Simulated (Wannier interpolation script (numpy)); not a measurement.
# Spin Hall conductivity of ZrH by two programs

ZrH, tetragonal, space group I4̄m2 (No. 119), with a = 3.288 Å and c = 5.009 Å. The same cell went through two programs with PBE and spin–orbit coupling: the unnamed code with PAW potentials and a cutoff of 420 eV, Quantum ESPRESSO with norm-conserving potentials and 830 eV. Both sets of Wannier functions (6 × 6 × 6 k-points) were summed by one script, so the plot compares the states and their Wannier functions, not the sum. The component σ^z_xy gives the flow along x of spin along z when the field points along y; the unit is (ħ/e) S/cm, and numbers given in ħ/2e are twice as large. Here x lies along a and z along c.

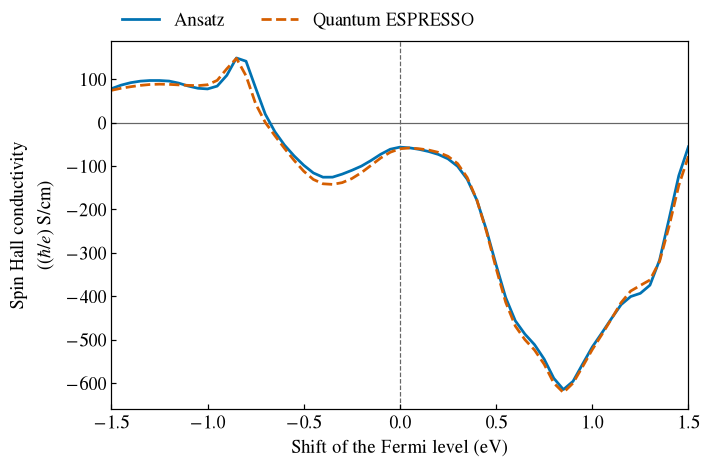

At the Fermi level the spin Hall conductivity σ^z_xy is −57 with the unnamed code and −60 (ħ/e) S/cm with Quantum ESPRESSO. Over the range shown the curves lie at most 36 (ħ/e) S/cm apart, at −0.75 eV, or 6 % of the largest value. This is the intrinsic part alone; skew scattering and side jump are left out. Whether ZrH takes this structure at room conditions isn't tested here.

Unless a measurement is named, the values are calculated.

Measured cost of this study's runs, whether or not they are used above (PBE, spin-orbit, ZrH, 2 atoms), on shared hosts:

| program | run | k-mesh | cutoff | hardware | wall time |
| --- | --- | --- | --- | --- | --- |
| Wannier interpolation script | sums over meshes up to 96×96×96 | 6×6×6 | 420 eV | 2 threads of Arm Neoverse V2 | 75 s |
| Quantum ESPRESSO's pw.x | SCF | 9×9×9 | 829.9 eV | 2 MPI ranks of Arm Neoverse V2 | 58 s |
| Quantum ESPRESSO's pw.x | states at fixed density | 6×6×6 | 829.9 eV | 2 MPI ranks of Arm Neoverse V2 | 3.6 min |
| Wannier interpolation script | sums over meshes up to 96×96×96 | 6×6×6 | 829.9 eV | 2 threads of Arm Neoverse V2 | 62 s |

Each time is that of one step. Some steps read the files of earlier runs, which need not all be listed here.
